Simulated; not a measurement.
## Ge_i (6-fold void) in ThGeO4 (I4_1/amd), charge +2

Wanted: the geometry of Ge_i (6-fold void) at charge +2 in ThGeO4 (I4_1/amd), and the states that it brings. We take a cell of 48 host atoms with 1 Ge put in.

Method: plane-wave PAW DFT, PBEsol; relaxation and single points of a defect supercell at fixed charge in a uniform background.

## 1. The structure

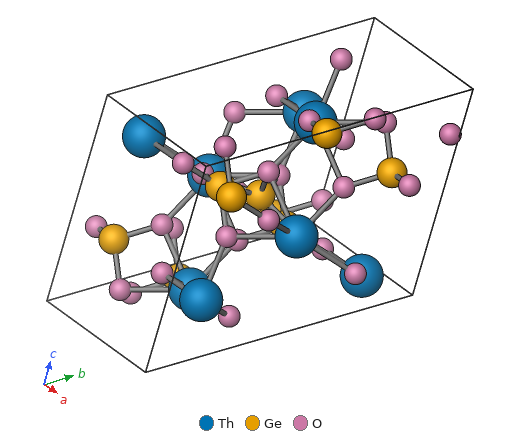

The starting structure, seen slightly off an axis (thorium blue, germanium orange, oxygen pink). Bonds to atoms that aren't drawn are left out.

The cell holds 49 atoms: 8 Th, 9 Ge and 32 O. Its edges and angles: a = 9.748 Å, b = 9.748 Å, c = 10.235 Å, α = 58.3°, β = 58.3°, γ = 63.3°. It derives from ThGeO4 (space group I4_1/amd). Nearest the centre at fractional (0.906, 0.218, 0.844): Ge49 at 0.00 Å, Ge13 at 2.04 Å, Ge12 at 2.04 Å, O36 at 2.04 Å, O27 at 2.04 Å, O32 at 2.09 Å, O41 at 2.09 Å, O45 at 2.56 Å. The cell carries charge +2.

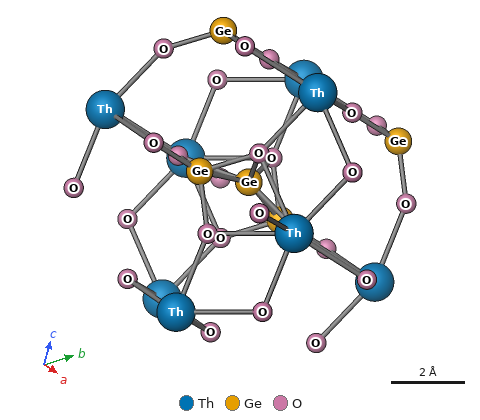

The atoms within 5 Å of the centre.

Known beforehand: the electronic dielectric constant, (3.93, 3.93, 4.27), and the static one, (14.55, 14.55, 13.71), from a response run on this crystal (DFPT, PBEsol) at that run's own cell.

The cell's shortest repeat is 9.7 Å.

## 2. Geometry, PBEsol

Each atom starts 0.05 Å or so off its site in a random direction: a symmetric start keeps its symmetry, and would miss off-centre moves and Jahn–Teller distortions. Forces are taken at one point at (¼, ¼, ¼). The cell holds 2 electrons fewer than the neutral one, with a uniform background that keeps it neutral on the whole.

qp2.relax/input.yaml

```yaml
crystal:
  lattice:
    - [0.0, 7.23753662, 6.53044721]
    - [7.23753662, 0.0, 6.53044721]
    - [7.23753662, 7.23753662, 0.0]
  atoms:
    - { symbol: Th, position: [0.0, 0.0, 0.5] }
    - { symbol: Th, position: [0.25, 0.25, 0.75] }
    - { symbol: Th, position: [0.5, 0.5, 0.0] }
    - { symbol: Th, position: [0.75, 0.75, 0.25] }
    - { symbol: Th, position: [0.125, 0.625, 0.375] }
    - { symbol: Th, position: [0.375, 0.875, 0.625] }
    - { symbol: Th, position: [0.625, 0.125, 0.875] }
    - { symbol: Th, position: [0.875, 0.375, 0.125] }
    - { symbol: Ge, position: [0.125, 0.625, 0.875] }
    - { symbol: Ge, position: [0.375, 0.875, 0.125] }
    - { symbol: Ge, position: [0.625, 0.125, 0.375] }
    - { symbol: Ge, position: [0.875, 0.375, 0.625] }
    - { symbol: Ge, position: [0.0, 0.0, 0.0] }
    - { symbol: Ge, position: [0.25, 0.25, 0.25] }
    - { symbol: Ge, position: [0.5, 0.5, 0.5] }
    - { symbol: Ge, position: [0.75, 0.75, 0.75] }
    - { symbol: O, position: [0.00179468, 0.81917169, 0.18082831] }
    - { symbol: O, position: [0.25179468, 0.06917169, 0.43082831] }
    - { symbol: O, position: [0.50179468, 0.31917169, 0.68082831] }
    - { symbol: O, position: [0.75179468, 0.56917169, 0.93082831] }
    - { symbol: O, position: [0.12679468, 0.44417169, 0.87320532] }
    - { symbol: O, position: [0.37679468, 0.69417169, 0.12320532] }
    - { symbol: O, position: [0.62679468, 0.94417169, 0.37320532] }
    - { symbol: O, position: [0.87679468, 0.19417169, 0.62320532] }
    - { symbol: O, position: [0.19417169, 0.87679468, 0.30582831] }
    - { symbol: O, position: [0.44417169, 0.12679468, 0.55582831] }
    - { symbol: O, position: [0.69417169, 0.37679468, 0.80582831] }
    - { symbol: O, position: [0.94417169, 0.62679468, 0.05582831] }
    - { symbol: O, position: [0.06917169, 0.25179468, 0.24820532] }
    - { symbol: O, position: [0.31917169, 0.50179468, 0.49820532] }
    - { symbol: O, position: [0.56917169, 0.75179468, 0.74820532] }
    - { symbol: O, position: [0.81917169, 0.00179468, 0.99820532] }
    - { symbol: O, position: [0.24820532, 0.43082831, 0.25179468] }
    - { symbol: O, position: [0.49820532, 0.68082831, 0.50179468] }
    - { symbol: O, position: [0.74820532, 0.93082831, 0.75179468] }
    - { symbol: O, position: [0.99820532, 0.18082831, 0.00179468] }
    - { symbol: O, position: [0.12320532, 0.80582831, 0.69417169] }
    - { symbol: O, position: [0.37320532, 0.05582831, 0.94417169] }
    - { symbol: O, position: [0.62320532, 0.30582831, 0.19417169] }
    - { symbol: O, position: [0.87320532, 0.55582831, 0.44417169] }
    - { symbol: O, position: [0.05582831, 0.37320532, 0.62679468] }
    - { symbol: O, position: [0.30582831, 0.62320532, 0.87679468] }
    - { symbol: O, position: [0.55582831, 0.87320532, 0.12679468] }
    - { symbol: O, position: [0.80582831, 0.12320532, 0.37679468] }
    - { symbol: O, position: [0.18082831, 0.99820532, 0.81917169] }
    - { symbol: O, position: [0.43082831, 0.24820532, 0.06917169] }
    - { symbol: O, position: [0.68082831, 0.49820532, 0.31917169] }
    - { symbol: O, position: [0.93082831, 0.74820532, 0.56917169] }
    - { symbol: Ge, position: [0.9065, 0.2185, 0.8435] }
  host:
    repeats: [1, 1, 1]
    atoms:
      - { symbol: Th, position: [0.0, 0.0, 0.5] }
      - { symbol: Th, position: [0.25, 0.25, 0.75] }
      # ... 46 more atoms of the perfect host
total_charge: 2
basis:
  ecutwfc: 420
  xc_grid: 2
hamiltonian:
  xc: pbesol
kpoints:
  mp_grid: { grid: [1, 1, 1], shift: [0.25, 0.25, 0.25] }
scf:
  occupations: { method: fixed }
  max_iter: 100
output:
  forces: true
  charged_corrections:
    epsilon: [3.93, 3.93, 4.27]
    static_epsilon: [14.55, 14.55, 13.71]
    defect_position: [0.9065, 0.2185, 0.8435]
relax:
  f_tol: 0.02
  max_steps: 80
  random_displacement: { amplitude: 0.05, seed: 9893 }
checkpoint:
  write: "../qp2.relax.run"
  compress: false
  write_wavefunctions: true
  write_every: 100000
```

Launch:

```sh
$ dft run input.yaml --threads 4 --pin off --max-ram 7536MiB --backend cpu --events-out ev --progress --plain --runs-dir out
```

Numbers of over 12 decimals in the logs are rounded to 6 here.

The log of the run:

```text
[... repeated set-up lines and file paths are left out, and long positions are rounded to six places ...]
Engine: dft, aarch64-unknown-linux-gnu
Pseudopotentials: kind: paw
Pseudopotential: Th, paw, valence charge 12, recommended cutoff 420 eV (normal), Th.paw
Pseudopotential: Ge, paw, valence charge 14, recommended cutoff 420 eV (normal), Ge.paw
Pseudopotential: O, paw, valence charge 6, recommended cutoff 420 eV (normal), O.paw
Functional definition: PBEsol
  exchange = pbesol_x
  correlation = pbesol_c
Crystal: 49 atoms, lattice volume = 684.155 Å³
Basis set: ecut = 420 eV, 13357 PW (Γ), exchange–correlation on 144×144×144 points (8 copies of the dense FFT grid, shifted against one another)
Bands: 255, of which v1, the nominal top of the filled ones, is band 206 counted from 1 (205 counted from 0)
Symmetry: 1 space group operations
k-points: 1
Non-local potential: Th, projectors of the file, l = 0: 3, l = 1: 2, l = 2: 2, l = 3: 3
Non-local potential: Ge, projectors of the file, l = 0: 2, l = 1: 2, l = 2: 3, l = 3: 1
Non-local potential: O, projectors of the file, l = 0: 2, l = 1: 2, l = 2: 1
PAW form: soft (Blöchl's): semilocal exchange-correlation on the pseudo side does not see the compensation charge
PAW frozen core: Th, regenerated for the run's functional, and the local potential with it (the file was generated under x = pbe(κ = 0.804, μ = 0.219515), c = pbe(β = 0.066725))
PAW frozen core: Ge, regenerated for the run's functional, and the local potential with it (the file was generated under x = pbe(κ = 0.804, μ = 0.219515), c = pbe(β = 0.066725))
PAW frozen core: O, regenerated for the run's functional, and the local potential with it (the file was generated under x = pbe(κ = 0.804, μ = 0.219515), c = pbe(β = 0.066725))
PAW one-centre angular grid: Th, 590 points (default); XC on 64 Gauss nodes
PAW one-centre angular grid: Ge, 590 points (default); XC on 64 Gauss nodes
PAW one-centre angular grid: O, 110 points (default); XC on 64 Gauss nodes
Initial density: superposition of atomic densities (neutral atoms scaled as one to the charged cell's electrons: chi_scale 0, normalization atom), corrected by the library's trained network
Initial wavefunctions: pseudopotential atomic-orbital guess
Functional: x = pbesol(κ = 0.804, μ = 0.123457), c = pbesol(β = 0.046)
SCF iter   1: F=—  HF=-160742.856775 eV  |F-HF|=—  |Δ(HF+E_count)|=         —  Δρ=1.32e-2  dr2=1.11e0  ethr=1.77e-3  ⟨swp⟩=5.0  Hψ=891  notcnv=0  defer=47
preconditioner: auto → Resta (q_TF=auto, 2.507 Å⁻¹)  ε∞=3.8  [insulator: Δε(μ)=2.508 eV  Ē_g=16.758 eV  n_scr=172 (ndim 8)  ℏωp=28.3 eV  f_vac=0.073  ε∞_Penn≈3.8]
SCF iter   2: F=—  HF=-160742.540502 eV  |F-HF|=—  |Δ(HF+E_count)|=   3.16e-1  Δρ=5.41e-3  dr2=1.88e-1  ethr=2.70e-4  ⟨swp⟩=3.0  Hψ=462  notcnv=0  defer=47
SCF iter   3: F=—  HF=-160742.476627 eV  |F-HF|=—  |Δ(HF+E_count)|=   6.39e-2  Δρ=2.55e-3  dr2=4.40e-2  ethr=4.56e-5  ⟨swp⟩=3.0  Hψ=413  notcnv=0  defer=47
SCF iter   4: F=—  HF=-160742.464414 eV  |F-HF|=—  |Δ(HF+E_count)|=   1.22e-2  Δρ=5.83e-4  dr2=2.56e-3  ethr=1.07e-5  ⟨swp⟩=3.0  Hψ=413  notcnv=0  defer=47
SCF iter   5: F=—  HF=-160742.465451 eV  |F-HF|=—  |Δ(HF+E_count)|=   1.04e-3  Δρ=4.35e-4  dr2=1.19e-3  ethr=6.21e-7  ⟨swp⟩=2.0  Hψ=447  notcnv=0  defer=47
SCF iter   6: F=—  HF=-160742.465338 eV  |F-HF|=—  |Δ(HF+E_count)|=   1.13e-4  Δρ=1.66e-4  dr2=1.74e-4  ethr=2.88e-7  ⟨swp⟩=2.0  Hψ=366  notcnv=0  defer=47
SCF iter   7: F=—  HF=-160742.465331 eV  |F-HF|=—  |Δ(HF+E_count)|=   7.39e-6  Δρ=5.85e-5  dr2=2.60e-5  ethr=4.23e-8  ⟨swp⟩=2.0  Hψ=364  notcnv=0  defer=47
SCF iter   8: F=-160742.465338 eV  HF=-160742.465340 eV  |F-HF|=1.40e-6  |Δ(HF+E_count)|=   8.81e-6  Δρ=3.15e-5  dr2=6.83e-6  ethr=2.43e-9  ⟨swp⟩=4.0  Hψ=768  notcnv=0
SCF 1 converged in 8 iterations: F = -160742.465338 eV  dr2 = 6.83e-6
  greatest PAW one-centre occupation: 0.999 electrons in one spin orbital (limit 2), on the Ge atom at site 48 (counted from 0), in its partial waves of l = 2
relax step   1: F+E_penalty+E_count = -160742.46533819 eV  Δ(F+E_penalty+E_count) = +0.000e0 eV  max|allowed force component| = 8.789e0 eV/Å  Δτ_max = 0.0000 Å  (8 SCF iters, dr2 threshold 1.00e-5 eV, accepted)
[... the SCF cycles and remarks between the steps are left out from here to the last step ...]
relax step   2: F+E_penalty+E_count = -160746.24547213 eV  Δ(F+E_penalty+E_count) = -3.780e0 eV  max|allowed force component| = 2.911e0 eV/Å  Δτ_max = 0.1950 Å  (7 SCF iters, dr2 threshold 1.00e-4 eV, accepted)
relax step   3: F+E_penalty+E_count = -160747.40153529 eV  Δ(F+E_penalty+E_count) = -1.156e0 eV  max|allowed force component| = 2.366e0 eV/Å  Δτ_max = 0.2000 Å  (7 SCF iters, dr2 threshold 1.00e-4 eV, accepted)
relax step   4: F+E_penalty+E_count = -160748.12511415 eV  Δ(F+E_penalty+E_count) = -7.236e-1 eV  max|allowed force component| = 2.038e0 eV/Å  Δτ_max = 0.1949 Å  (6 SCF iters, dr2 threshold 1.00e-4 eV, accepted)
relax step   5: F+E_penalty+E_count = -160748.63782015 eV  Δ(F+E_penalty+E_count) = -5.127e-1 eV  max|allowed force component| = 1.863e0 eV/Å  Δτ_max = 0.2000 Å  (6 SCF iters, dr2 threshold 1.00e-4 eV, accepted)
relax step   6: F+E_penalty+E_count = -160749.04944302 eV  Δ(F+E_penalty+E_count) = -4.116e-1 eV  max|allowed force component| = 8.877e-1 eV/Å  Δτ_max = 0.2000 Å  (6 SCF iters, dr2 threshold 1.00e-4 eV, accepted)
relax step   7: F+E_penalty+E_count = -160749.24225740 eV  Δ(F+E_penalty+E_count) = -1.928e-1 eV  max|allowed force component| = 4.804e-1 eV/Å  Δτ_max = 0.2000 Å  (6 SCF iters, dr2 threshold 1.00e-4 eV, accepted)
relax step   8: F+E_penalty+E_count = -160749.28704360 eV  Δ(F+E_penalty+E_count) = -4.479e-2 eV  max|allowed force component| = 4.511e-1 eV/Å  Δτ_max = 0.0653 Å  (6 SCF iters, dr2 threshold 5.24e-5 eV, accepted)
relax step   9: F+E_penalty+E_count = -160749.27633158 eV  Δ(F+E_penalty+E_count) = +1.071e-2 eV  max|allowed force component| = 4.668e-1 eV/Å  Δτ_max = 0.2000 Å  (7 SCF iters, dr2 threshold 5.96e-5 eV, rejected (line search))
relax step  10: F+E_penalty+E_count = -160749.32706471 eV  Δ(F+E_penalty+E_count) = -4.002e-2 eV  max|allowed force component| = 1.632e-1 eV/Å  Δτ_max = 0.1000 Å  (10 SCF iters, accepted)
relax step  11: F+E_penalty+E_count = -160749.35936252 eV  Δ(F+E_penalty+E_count) = -3.230e-2 eV  max|allowed force component| = 9.160e-2 eV/Å  Δτ_max = 0.1000 Å  (8 SCF iters, dr2 threshold 3.49e-6 eV, accepted)
relax step  12: F+E_penalty+E_count = -160749.36731310 eV  Δ(F+E_penalty+E_count) = -7.951e-3 eV  max|allowed force component| = 3.362e-1 eV/Å  Δτ_max = 0.0861 Å  (8 SCF iters, dr2 threshold 1.10e-6 eV, accepted)
relax step  13: F+E_penalty+E_count = -160749.38032910 eV  Δ(F+E_penalty+E_count) = -1.302e-2 eV  max|allowed force component| = 2.233e-1 eV/Å  Δτ_max = 0.0230 Å  (4 SCF iters, dr2 threshold 3.56e-5 eV, accepted)
relax step  14: F+E_penalty+E_count = -160749.40820493 eV  Δ(F+E_penalty+E_count) = -2.788e-2 eV  max|allowed force component| = 2.752e-1 eV/Å  Δτ_max = 0.1428 Å  (7 SCF iters, dr2 threshold 2.20e-5 eV, accepted)
relax step  15: F+E_penalty+E_count = -160749.42135626 eV  Δ(F+E_penalty+E_count) = -1.315e-2 eV  max|allowed force component| = 2.847e-1 eV/Å  Δτ_max = 0.0395 Å  (6 SCF iters, dr2 threshold 3.34e-5 eV, accepted)
relax step  16: F+E_penalty+E_count = -160749.42387726 eV  Δ(F+E_penalty+E_count) = -2.521e-3 eV  max|allowed force component| = 2.701e-1 eV/Å  Δτ_max = 0.2000 Å  (6 SCF iters, dr2 threshold 8.11e-5 eV, accepted)
relax step  17: F+E_penalty+E_count = -160749.44799159 eV  Δ(F+E_penalty+E_count) = -2.411e-2 eV  max|allowed force component| = 1.057e-1 eV/Å  Δτ_max = 0.0918 Å  (5 SCF iters, dr2 threshold 6.57e-5 eV, accepted)
relax step  18: F+E_penalty+E_count = -160749.45233027 eV  Δ(F+E_penalty+E_count) = -4.339e-3 eV  max|allowed force component| = 1.024e-1 eV/Å  Δτ_max = 0.0320 Å  (6 SCF iters, dr2 threshold 1.71e-6 eV, accepted)
relax step  19: F+E_penalty+E_count = -160749.45314463 eV  Δ(F+E_penalty+E_count) = -8.144e-4 eV  max|allowed force component| = 7.152e-2 eV/Å  Δτ_max = 0.0592 Å  (7 SCF iters, dr2 threshold 1.61e-6 eV, accepted)
relax step  20: F+E_penalty+E_count = -160749.45563521 eV  Δ(F+E_penalty+E_count) = -2.491e-3 eV  max|allowed force component| = 1.816e-2 eV/Å  Δτ_max = 0.0273 Å  (6 SCF iters, dr2 threshold 2.50e-6 eV, accepted)
iter 1 solved again at ethr=1.75e-10 eV; its pass at ethr=3.10e-3 eV (dr2=7.23e-7 eV) is discarded
SCF iter   1: F=—  HF=-160749.455637 eV  |F-HF|=—  |Δ(HF+E_count)|=         —  Δρ=1.07e-5  dr2=7.23e-7  ethr=1.75e-10  ⟨swp⟩=1.0  Hψ=632  notcnv=0  defer=44
SCF iter   2: F=—  HF=-160749.455635 eV  |F-HF|=—  |Δ(HF+E_count)|=   1.67e-6  Δρ=4.91e-6  dr2=1.88e-7  ethr=1.75e-10  ⟨swp⟩=2.0  Hψ=341  notcnv=0  defer=44
SCF iter   3: F=-160749.455636 eV  HF=-160749.455636 eV  |F-HF|=4.02e-8  |Δ(HF+E_count)|=   3.97e-8  Δρ=2.78e-6  dr2=7.19e-8  ethr=2.43e-11  ⟨swp⟩=4.0  Hψ=713  notcnv=0
SCF 21 converged in 3 iterations: F = -160749.455636 eV  dr2 = 7.19e-8
relax step  21: F+E_penalty+E_count = -160749.45563555 eV  Δ(F+E_penalty+E_count) = -3.387e-7 eV  max|allowed force component| = 1.834e-2 eV/Å  Δτ_max = 0.0000 Å  (3 SCF iters, accepted)
NSCF: frozen V_eff on 1 k-points
the band table was solved once a step of the walk had ended and its energy, with any forces and stress, was formed, with the checks that follow a solve (1191 applications of the Hamiltonian). They found nothing against the state; [...]
SCF converged after 3 iterations
Free energy (F): -160749.455636 eV
Harris-Foulkes:  -160749.455636 eV  (|F-HF|=4.02e-8)
Internal energy: -160749.455636 eV  (E = F + TS)
E sigma→0 (E₀):  -160749.455636 eV
Fermi energy:    9.295420 eV
--- Per-component energies (eV) ---
  E_band       = -1546.002385
  E_kinetic    = 8414.228493
  E_local      = -38759.643509  (includes V_loc(G=0)·N_el)
  E_nonlocal   = 6642.807532
  E_hartree    = 15775.371103
  E_xc         = -6088.207378
  E_vxc        = -4988.682207  (∫ρ·V_xc dr)
  E_paw        = -117714.418594  (= ΣΔE_a)
  E_vpaw       = -4405.537223  (= ΣTr[D̂ρ^β])
  E_aug_tail   = 0.080369  (compensation charges beyond the density's cutoff)
  E_ewald      = -29030.162919
  E_core_change = 10.489268  (= ΣΔE_core)
  E_smearing   = -0.000000  (= −TS)
  E_closure    = 0.000000  (closes the sum)
  E_deformation_potential = 35.430298  (in the stress; not in F)
  Σ components = -160749.455636   (vs F -160749.455636, Δ=0.00e0)
--- Forces (eV/Å), atoms counted from 1 ---
  atom   1  Th    -0.00424513     0.00347330    -0.00391609
  atom   2  Th    -0.00836470     0.00500029     0.00205545
  [... 4 atoms left out ...]
  atom   7  Th    -0.00843012    -0.00425142    -0.00761565
  [... 4 atoms left out ...]
  atom  12  Ge    -0.00104211    -0.00635987    -0.00775839
  atom  13  Ge     0.00813037     0.00794143     0.00299782
  [... 10 atoms left out ...]
  atom  24  O      0.00212838    -0.00215694     0.00147282
  [... 2 atoms left out ...]
  atom  27  O      0.00293770     0.01598169     0.00284843
  [... 4 atoms left out ...]
  atom  32  O     -0.00088932    -0.00379082    -0.00058591
  [... 3 atoms left out ...]
  atom  36  O     -0.00314452     0.00261192    -0.00517096
  [... 4 atoms left out ...]
  atom  41  O      0.00820952     0.00264249    -0.00437751
  [... 3 atoms left out ...]
  atom  45  O      0.00165804    -0.00322904     0.00176334
  [... 3 atoms left out ...]
  atom  49  Ge    -0.01357025    -0.00745725    -0.01338253
  max |Σ_I F_I| component: 9.92e-5 eV/Å
--- Charged-cell corrections in eV (Makov–Payne, q = +2.000 e, ε = [14.550, 14.550, 13.710]) ---
  F (periodic)     = -160749.455636  (uncorrected; the corrections below are reported, never added to it)
  E_corr1          = +0.661750  (monopole, q²α_M/2ε̄L, of the cell on which ε is isotropic)
  F Makov-Payne    = -160748.793886  (F + E_corr1; no measured alignment; for a localised charge, not one spread in a band: unchecked)
  no potential alignment in this run, which stands beside a crystal: run the host's input off dft write-host-input, and read the two finished runs by dft place-levels (neither reads a slab, a wire or a sheet, whose cell leaves a vacuum)
--- Band table (eV) ---
  k-point 0: bands = ["-28.4077", "-28.3651", "-28.2785", "-28.2620", [... 247 left out ...] "14.2670", "14.2800", "14.3009", "14.3072"]
--- Relaxed structure (21 steps of the walk, 20 accepted, 0 SCFs on fresh bases) ---
  F+E_penalty+E_count = -160749.45563555 eV   max|allowed force component| = 1.834e-2 eV/Å
  atoms:
    - { symbol: Th, position: [0.002256, -0.007614, 0.494495] }
    - { symbol: Th, position: [0.267515, 0.237428, 0.755928] }
    [... 4 atoms left out ...]
    - { symbol: Th, position: [0.632921, 0.115079, 0.877967] }
    [... 4 atoms left out ...]
    - { symbol: Ge, position: [0.877540, 0.374135, 0.589948] }
    - { symbol: Ge, position: [0.016347, -0.010448, 0.010059] }
    [... 10 atoms left out ...]
    - { symbol: O, position: [0.874838, 0.185144, 0.620101] }
    [... 2 atoms left out ...]
    - { symbol: O, position: [0.705727, 0.391503, 0.783296] }
    [... 4 atoms left out ...]
    - { symbol: O, position: [0.825877, 0.017389, 1.000609] }
    [... 3 atoms left out ...]
    - { symbol: O, position: [1.047511, 0.132492, 0.042939] }
    [... 4 atoms left out ...]
    - { symbol: O, position: [0.029374, 0.376721, 0.641551] }
    [... 3 atoms left out ...]
    - { symbol: O, position: [0.180831, 1.005079, 0.814493] }
    [... 3 atoms left out ...]
    - { symbol: Ge, position: [0.862100, 0.349666, 0.870271] }
```

Wall time 2.2 min (4 threads of Arm Neoverse V2, shared host); peak memory 1.4 GiB.

[end of part 1 of 2]

[Logs are printed without paths, hosts, clocks, repeated set-up lines and the standing remarks that a program may print on its own settings, such as how far it seeks lower states.]

[Hosts, paths, dates, database ids (printed as entryN), source tags and the programs' standing remarks are cut or masked in the printed files.]

[A defect's name tells the site on which it was built; relaxed atoms can leave that site.]

[For some hosts the program warned that the k-mesh of the response run may be too coarse for force constants and the static dielectric constant; such warnings are not shown here.]
